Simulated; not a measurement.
# Relaxation around a Si vacancy in ThSiO₄

A Si vacancy in ThSiO₄, a crystal with space group I4₁/amd: charge state −2, in a supercell of 47 atoms. The atoms were relaxed with PBEsol.

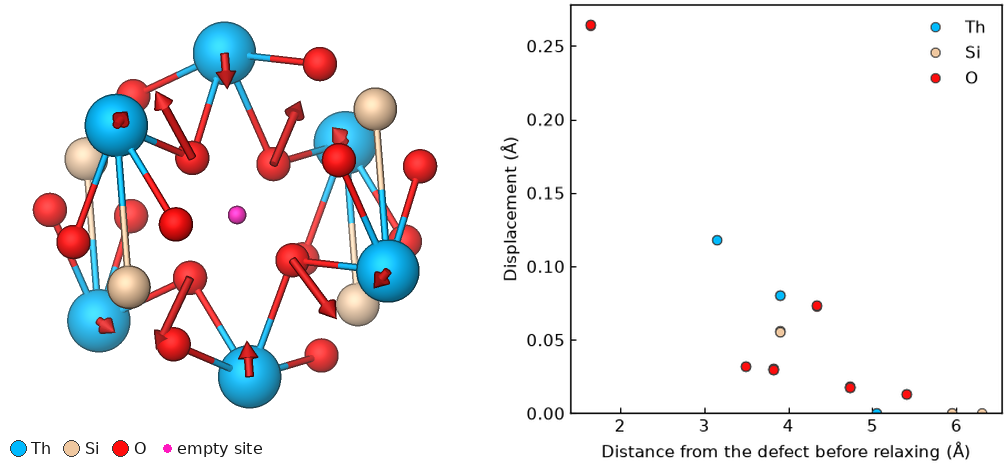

Left: the surroundings of the defect before relaxing, with arrows 6 times as long as the displacements. Right: how far each atom moves.

The nearest neighbours of the empty site are four O. Their distance from it grows from 1.64 to 1.90 Å on average. The largest displacement is 0.26 Å; beyond 4.8 Å, half the shortest distance between a defect and its periodic image, no atom moves by more than 0.02 Å.

Cost of the run (relaxation of atoms, PBEsol, Th8Si7O32, 47 atoms, charge -2, k-mesh 1×1×1, cutoff 420 eV): 29 s of wall time on 4 threads of Arm Neoverse V2, shared host.
